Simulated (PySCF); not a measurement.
# 4-methyl-1-pentene: NMR shifts, electronic excitations and K edges in gas and solvents, part 2 of 2

PySCF 2.14.0. Atoms count from 0.

**5. Ultraviolet spectrum: wB97X-D/def2-SVPD**

What the job is given:

```
{"job": {"kind": "uv", "xc": "wB97X-D", "basis": "def2-SVPD", "dynamic": true, "nstates": 6, "ntriplets": 0}, "charge": 0, "multiplicity": 1}
C     -2.807896    -0.253309     0.028374
C     -1.734260     0.519848     0.197620
C     -0.511212     0.516744    -0.662246
C      0.783835     0.195146     0.098112
C      0.751755    -1.207462     0.692568
C      1.997837     0.386592    -0.802597
H     -2.864354    -0.975490    -0.792904
H     -3.670170    -0.192727     0.697691
H     -1.722008     1.226155     1.038986
H     -0.637355    -0.200985    -1.492004
H     -0.400066     1.513804    -1.126439
H      0.863066     0.917361     0.932658
H      1.665112    -1.416437     1.270782
H      0.680709    -1.966284    -0.105012
H     -0.113854    -1.346127     1.357368
H      2.046752     1.410930    -1.204016
H      2.935247     0.192240    -0.258854
H      1.962054    -0.306169    -1.659965
```

Level: TDDFT wB97X-D/def2-SVPD, vertical, gas phase, core orbitals frozen in the response.

The program printed:

```text
coarse grid: 13960 points
cycle   1  E = -235.5479862404  dE =  5.122e-01  |g| = 2.662e-01  |ddm| = 6.100e+00
cycle   2  E = -235.5631655406  dE = -1.518e-02  |g| = 1.637e-01  |ddm| = 8.680e-01
cycle   3  E = -235.5700112881  dE = -6.846e-03  |g| = 2.449e-02  |ddm| = 3.384e-01
cycle   4  E = -235.5702046819  dE = -1.934e-04  |g| = 7.684e-03  |ddm| = 1.010e-01
cycle   5  E = -235.5702201275  dE = -1.545e-05  |g| = 1.954e-03  |ddm| = 2.103e-02
cycle   6  E = -235.5702213416  dE = -1.214e-06  |g| = 6.533e-04  |ddm| = 8.948e-03
final grid: 131712 points
cycle   7  E = -235.6099893414  dE = -1.022e-04  |g| = 2.855e-03  |ddm| = 1.907e-01
cycle   8  E = -235.6099916198  dE = -2.278e-06  |g| = 1.521e-03  |ddm| = 2.225e-02
cycle   9  E = -235.6099921332  dE = -5.134e-07  |g| = 5.991e-04  |ddm| = 4.704e-03
cycle  10  E = -235.6099922338  dE = -1.005e-07  |g| = 1.770e-04  |ddm| = 1.972e-03
cycle  11  E = -235.6099922416  dE = -7.876e-09  |g| = 3.353e-05  |ddm| = 3.996e-04
cycle  12  E = -235.6099922421  dE = -4.535e-10  |g| = 1.009e-05  |ddm| = 1.815e-04
converged SCF energy = -235.6099922421

Static polarisability (au): isotropic 75.753, principal 66.772 68.578 91.908

Singlet excitations
state   eV       nm        f      main configurations
  1   7.3740    168.1   0.44263   H->L 0.95
  2   7.5497    164.2   0.03653   H->L+1 0.47, H->L+3 0.36, H->L+2 0.09
  3   7.9754    155.5   0.00194   H->L+2 0.56, H->L+3 0.18
  4   8.0852    153.3   0.00014   H-2->L 0.48, H-4->L 0.27, H->L+2 0.09
  5   8.4226    147.2   0.02970   H->L+5 0.26, H->L+1 0.26, H->L+3 0.20
  6   8.6256    143.7   0.00278   H-1->L 0.58, H-5->L 0.13, H-2->L 0.10
```

Wall time 1.7 min (1 thread, shared host).

Frontier orbitals and where they lie:

```csv
orbital,eV,atoms
HOMO−3,-11.44,"C4 21 %, C3 20 %, C2 13 %"
HOMO−2,-11.07,"C5 18 %, C3 16 %, C2 12 %"
HOMO−1,-10.95,"C3 26 %, H11 16 %, C2 12 %"
HOMO,-9.21,"C0 38 %, C1 33 %, C2 8 %"
LUMO,2.12,"C0 33 %, C1 32 %, H6 6 %"
LUMO+1,2.50,"C5 15 %, C4 12 %, C0 8 %"
LUMO+2,2.96,"C0 21 %, H6 16 %, H11 12 %"
```

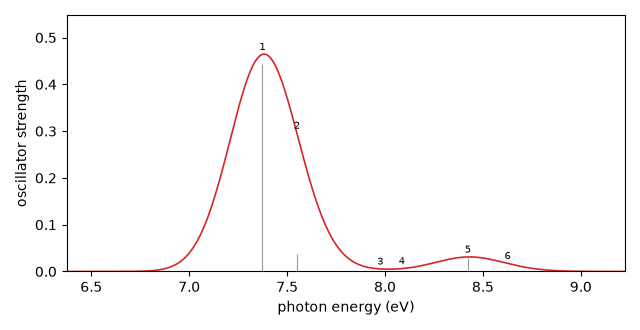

Absorption spectrum from the 6 singlet states computed; above the last one it falls off for lack of states. Lines are broadened to a width of 0.40 eV (Gaussian).

Further results of this job:

```csv
property,computed,measured
dipole moment (D),0.39,0.27
polarisability (Å³),11.23,–
HOMO–LUMO gap (eV),11.33,–
−ε(HOMO) (eV),9.21,–
C6 with itself (au),2404,–
```

Measured: unstated (gas or solution; conformer average); Muller, Mokrushina, Arlt, J. Chem. Eng. Data 57 (2012) 1231, supporting information.

**6. Excited states and response: wB97X-D/def2-SVPD in benzene**

Settings changed since step 5:

```diff
@@ -1,2 +1,2 @@
-{"job": {"kind": "uv", "xc": "wB97X-D", "basis": "def2-SVPD", "dynamic": true, "nstates": 6, "ntriplets": 0}, "charge": 0, "multiplicity": 1}
+{"job": {"kind": "uv", "xc": "wB97X-D", "basis": "def2-SVPD", "solvent": "benzene", "nstates": 6, "ntriplets": 0}, "charge": 0, "multiplicity": 1}
 C     -2.807896    -0.253309     0.028374
```

With the program's defaults for keys left out, this is: TDDFT wB97X-D/def2-SVPD, vertical, IEF-PCM benzene (non-equilibrium linear response), core orbitals frozen in the response.

The program printed:

```text
coarse grid: 13960 points
cycle   1  E = -235.5495352315  dE =  5.109e-01  |g| = 2.632e-01  |ddm| = 6.107e+00
cycle   2  E = -235.5647067603  dE = -1.517e-02  |g| = 1.582e-01  |ddm| = 8.824e-01
cycle   3  E = -235.5710977670  dE = -6.391e-03  |g| = 2.422e-02  |ddm| = 3.324e-01
cycle   4  E = -235.5712906505  dE = -1.929e-04  |g| = 7.217e-03  |ddm| = 1.090e-01
cycle   5  E = -235.5713044878  dE = -1.384e-05  |g| = 1.971e-03  |ddm| = 2.178e-02
cycle   6  E = -235.5713058066  dE = -1.319e-06  |g| = 5.982e-04  |ddm| = 1.087e-02
final grid: 131712 points
cycle   7  E = -235.6110640543  dE = -1.021e-04  |g| = 2.846e-03  |ddm| = 1.914e-01
cycle   8  E = -235.6110663628  dE = -2.308e-06  |g| = 1.458e-03  |ddm| = 2.245e-02
cycle   9  E = -235.6110668437  dE = -4.808e-07  |g| = 5.512e-04  |ddm| = 4.673e-03
cycle  10  E = -235.6110669327  dE = -8.900e-08  |g| = 1.419e-04  |ddm| = 1.978e-03
cycle  11  E = -235.6110669378  dE = -5.141e-09  |g| = 3.365e-05  |ddm| = 3.531e-04
cycle  12  E = -235.6110669383  dE = -4.616e-10  |g| = 9.239e-06  |ddm| = 1.762e-04
converged SCF energy = -235.6110669383

Static polarisability (au): isotropic 86.461, principal 76.950 78.464 103.970

Singlet excitations
state   eV       nm        f      main configurations
  1   7.1621    173.1   0.55146   H->L 0.95
  2   7.5342    164.6   0.05481   H->L+1 0.50, H->L+2 0.23, H->L+3 0.19
  3   7.9845    155.3   0.00176   H-2->L 0.38, H-4->L 0.26, H->L+3 0.13
  4   8.0857    153.3   0.00081   H->L+3 0.41, H->L+2 0.23, H-2->L 0.17
  5   8.4694    146.4   0.04135   H->L+2 0.27, H->L+5 0.26, H->L+1 0.24
  6   8.5662    144.7   0.00601   H-1->L 0.58, H-5->L 0.13, H-2->L 0.11
```

Wall time 90 s (1 thread, shared host).

In short: HOMO -9.19 eV, LUMO 2.15 eV; lowest singlet 7.16 eV.

**7. Ultraviolet spectrum: wB97X-D/def2-SVPD in cyclohexane**

Settings changed since step 6:

```diff
@@ -1,2 +1,2 @@
-{"job": {"kind": "uv", "xc": "wB97X-D", "basis": "def2-SVPD", "solvent": "benzene", "nstates": 6, "ntriplets": 0}, "charge": 0, "multiplicity": 1}
+{"job": {"kind": "uv", "xc": "wB97X-D", "basis": "def2-SVPD", "solvent": "cyclohexane", "nstates": 6, "ntriplets": 0}, "charge": 0, "multiplicity": 1}
 C     -2.807896    -0.253309     0.028374
```

Level: TDDFT wB97X-D/def2-SVPD, vertical, IEF-PCM cyclohexane (non-equilibrium linear response), core orbitals frozen in the response.

The program printed:

```text
coarse grid: 13960 points
cycle   1  E = -235.5493438545  dE =  5.111e-01  |g| = 2.636e-01  |ddm| = 6.106e+00
cycle   2  E = -235.5645153880  dE = -1.517e-02  |g| = 1.589e-01  |ddm| = 8.792e-01
cycle   3  E = -235.5709596371  dE = -6.444e-03  |g| = 2.424e-02  |ddm| = 3.331e-01
cycle   4  E = -235.5711524213  dE = -1.928e-04  |g| = 7.262e-03  |ddm| = 1.076e-01
cycle   5  E = -235.5711663942  dE = -1.397e-05  |g| = 1.967e-03  |ddm| = 2.158e-02
cycle   6  E = -235.5711676971  dE = -1.303e-06  |g| = 6.024e-04  |ddm| = 1.057e-02
final grid: 131712 points
cycle   7  E = -235.6109271470  dE = -1.021e-04  |g| = 2.846e-03  |ddm| = 1.913e-01
cycle   8  E = -235.6109294520  dE = -2.305e-06  |g| = 1.463e-03  |ddm| = 2.242e-02
cycle   9  E = -235.6109299353  dE = -4.833e-07  |g| = 5.559e-04  |ddm| = 4.672e-03
cycle  10  E = -235.6109300253  dE = -9.008e-08  |g| = 1.457e-04  |ddm| = 1.975e-03
cycle  11  E = -235.6109300308  dE = -5.408e-09  |g| = 3.359e-05  |ddm| = 3.576e-04
cycle  12  E = -235.6109300312  dE = -4.595e-10  |g| = 9.334e-06  |ddm| = 1.768e-04
converged SCF energy = -235.6109300312

Static polarisability (au): isotropic 85.019, principal 75.521 77.097 102.440

Singlet excitations
state   eV       nm        f      main configurations
  1   7.1849    172.6   0.53957   H->L 0.95
  2   7.5364    164.5   0.05219   H->L+1 0.49, H->L+2 0.21, H->L+3 0.21
  3   7.9873    155.2   0.00181   H-2->L 0.34, H-4->L 0.23, H->L+3 0.16
  4   8.0812    153.4   0.00069   H->L+3 0.35, H->L+2 0.23, H-2->L 0.21
  5   8.4630    146.5   0.03985   H->L+5 0.26, H->L+2 0.25, H->L+1 0.24
  6   8.5736    144.6   0.00541   H-1->L 0.58, H-5->L 0.13, H-2->L 0.10
```

Wall time 92 s (1 thread, shared host).

This run: HOMO -9.19 eV, LUMO 2.15 eV; lowest singlet 7.18 eV.

**8. K-edge absorption: BHandHLYP/aug-pcX-1+pcseg-1**

Settings changed since step 7:

```diff
@@ -1,2 +1,2 @@
-{"job": {"kind": "uv", "xc": "wB97X-D", "basis": "def2-SVPD", "solvent": "cyclohexane", "nstates": 6, "ntriplets": 0}, "charge": 0, "multiplicity": 1}
+{"job": {"kind": "xas", "xc": "BHandHLYP", "basis": {"default": "aug-pcX-1", "H": "pcseg-1"}}, "charge": 0, "multiplicity": 1}
 C     -2.807896    -0.253309     0.028374
```

Method: core-valence-separated TDA BHandHLYP/aug-pcX-1 H:pcseg-1, K edges, non-relativistic, gas phase.

The program printed:

```text
coarse grid: 13960 points
cycle   1  E = -235.5796761666  dE =  5.026e-01  |g| = 3.309e-01  |ddm| = 4.901e+00
cycle   2  E = -235.6008650451  dE = -2.119e-02  |g| = 2.095e-01  |ddm| = 7.952e-01
cycle   3  E = -235.6116860890  dE = -1.082e-02  |g| = 4.232e-02  |ddm| = 3.359e-01
cycle   4  E = -235.6121527777  dE = -4.667e-04  |g| = 9.593e-03  |ddm| = 7.895e-02
cycle   5  E = -235.6121737013  dE = -2.092e-05  |g| = 2.326e-03  |ddm| = 1.616e-02
cycle   6  E = -235.6121750321  dE = -1.331e-06  |g| = 4.006e-04  |ddm| = 3.347e-03
final grid: 131712 points
cycle   7  E = -235.6572839367  dE = -7.909e-05  |g| = 3.285e-03  |ddm| = 7.415e-02
cycle   8  E = -235.6572847724  dE = -8.356e-07  |g| = 2.412e-03  |ddm| = 7.756e-03
cycle   9  E = -235.6572862392  dE = -1.467e-06  |g| = 2.836e-04  |ddm| = 3.961e-03
cycle  10  E = -235.6572862559  dE = -1.669e-08  |g| = 1.395e-04  |ddm| = 5.287e-04
cycle  11  E = -235.6572862605  dE = -4.628e-09  |g| = 2.133e-05  |ddm| = 1.880e-04
cycle  12  E = -235.6572862606  dE = -1.113e-10  |g| = 1.020e-05  |ddm| = 4.831e-05
converged SCF energy = -235.6572862606

C K edge
   eV          f      from atoms
  282.643   0.04988   C0
  282.663   0.07212   C1
  285.232   0.01072   C5
  285.307   0.01036   C4
  285.527   0.00915   C2
  285.584   0.00955   C0
  285.770   0.01626   C3
  285.834   0.02407   C4
  285.840   0.01684   C1
  285.878   0.00906   C2
  285.931   0.02559   C5
  285.981   0.02573   C0
  285.982   0.02871   C5
  286.078   0.02590   C2
  286.146   0.02283   C4
  286.368   0.00405   C4
  286.583   0.00734   C3 C5
  286.590   0.00435   C5 C3
  286.646   0.00177   C4
  286.797   0.00043   C3
  286.838   0.00345   C0
  286.853   0.00099   C1
  286.901   0.00685   C4
  286.925   0.00341   C0
  286.951   0.00452   C2
  286.958   0.00084   C2
  286.979   0.00417   C5
  287.015   0.00458   C3
```

Run time: 70 s. Hardware: 1 thread, shared host.

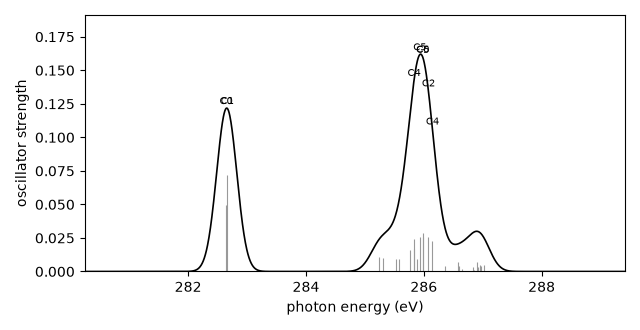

The C K edge. Lines are broadened to a width of 0.40 eV (Gaussian).

**9. Side by side: NMR shifts**

Shifts (ppm) of some atoms, chosen among heavy atoms and hydrogens apart, means over like atoms, with basis size and wall time:

```csv
run,C1,C0,C2,C3,C4,H8,H11,functions,time
PBE0/pcSseg-1 in benzene,150.1,123.7,47.7,30.3,24.0,5.98,1.36,162,61 s
PBE0/pcSseg-1 in cyclohexane,149.9,123.7,47.7,30.2,23.9,5.97,1.36,162,56 s
```

The continuum's effect on the ground state:

```csv
solvent,ε,polarisation energy (Eh),μ (D)
cyclohexane,2.02,-0.0009,0.43
benzene,2.27,-0.0011,0.44
```

**10. Side by side: electronic excitations**

Excitations and ground-state properties, with basis size and wall time:

```csv
run,lowest singlet (eV),brightest (eV),f,gap (eV),α (Å³),μ (D),functions,time
wB97X-D/def2-SVPD,7.37,7.37,0.443,11.33,11.23,0.39,216,1.7 min
wB97X-D/def2-SVPD in benzene,7.16,7.16,0.551,11.34,12.81,0.48,216,90 s
wB97X-D/def2-SVPD in cyclohexane,7.18,7.18,0.540,11.34,12.60,0.47,216,92 s
```

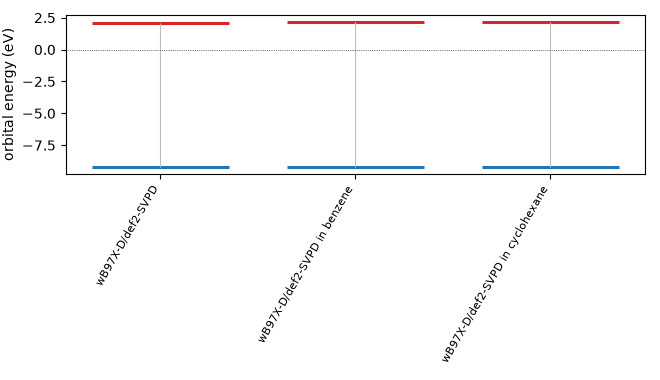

HOMO (blue) and LUMO (red) run by run.

The continuum's effect on the ground state:

```csv
solvent,ε,polarisation energy (Eh),μ (D)
cyclohexane,2.02,-0.0010,0.47
benzene,2.27,-0.0011,0.48
```

**11. Results**

The summary covers parts 1 to 2.

| quantity | value |
| --- | --- |
| point group | C1 |
| rotational constants (main isotopes) | 6.83, 1.97, 1.70 GHz |
| 13C shifts against TMS (PBE0/pcSseg-1, benzene, means over atoms taken as alike) | 150.1, 123.7, 47.7, 30.3, 24.0 ppm |
| 1H shifts against TMS (PBE0/pcSseg-1, benzene, means over atoms taken as alike) | 5.98, 5.36, 5.33, 1.86, 1.36, 0.89 ppm |
| lowest singlet (wB97X-D/def2-SVPD) | 7.37 eV (168 nm), f = 0.443 |
| C K edge | first line 282.64 eV, strongest 282.66 eV (f = 0.072) |
| range of the shift of C1 | 149.9 to 150.1 ppm |
| range of the lowest singlet | 7.16 to 7.37 eV |

**Reading.** The optimisation took 4 steps and gained 0.061 eV; among the close pairs (by a distance rule), C0–H6 changed most, from 1.078 to 1.095 Å. No frequency check was run at this level, so the end point may be a saddle. C1 (alkene CH) lies farthest downfield among carbon, at 150.1 ppm; the olefinic region. The most deshielded hydrogen is H8 (hydrogen on an alkene CH), at 5.98 ppm: a vinylic proton, deshielded by the sp2 carbon and the C=C anisotropy. At PBE0/pcSseg-1: The largest span, 241 ppm, is at C1, where the paramagnetic term is -221 ppm. The first singlet state (HOMO→LUMO 0.95) lies at 7.37 eV and is bright. The dipole moment, 0.39 D, compares with 0.27 D measured (one conformer here). At the C edge the strongest single line lifts a 1s electron of C1 into several orbitals, led by LUMO+4 (weight 0.39), 0.0 eV above the first line. Absolute edge energies from this method are off by several eV; spacings are better. Across the 2 runs the shift of C1 moves most, between 149.9 (PBE0/pcSseg-1 in cyclohexane) and 150.1 ppm (PBE0/pcSseg-1 in benzene). Part of that comes from the computed reference. The continuum holds electrostatics alone: no hydrogen bonds to the solvent, and the gas-phase geometry is kept. The lowest singlet runs from 7.16 eV (wB97X-D/def2-SVPD in benzene) to 7.37 eV (wB97X-D/def2-SVPD), while the orbital gap spans 11.33 to 11.34 eV. The lowest state need not be the same one in every run.
